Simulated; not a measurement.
# The band structure of RbScS₂

RbScS₂, trigonal, space group R3̄m (No. 166), a = 3.830 Å and c = 22.656 Å. These bands were taken from an r²SCAN calculation with spin–orbit coupling by the program (a plane-wave cutoff of 500 eV and 8 × 8 × 8 k-points). Dots are the computed points. Zero is the top of the valence band.

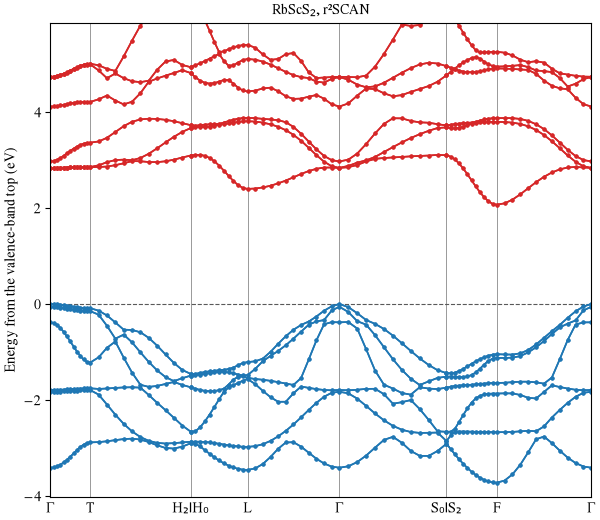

## Exercises

1. Where on the path does the valence band peak?
2. Where is the bottom of the conduction band?
3. Is the gap on this path direct, and how large is it?

## Answers

1. At Γ.
2. At F.
3. Indirect, 2.07 eV; the smallest vertical gap is 2.84 eV.

The run (SCF, bands and DOS, r2SCAN, spin-orbit, RbScS2, 4 atoms, k-mesh 8×8×8, cutoff 500 eV, dense mesh 14×14×14) took 6.1 min on 2 threads of Arm Neoverse V2, shared host.
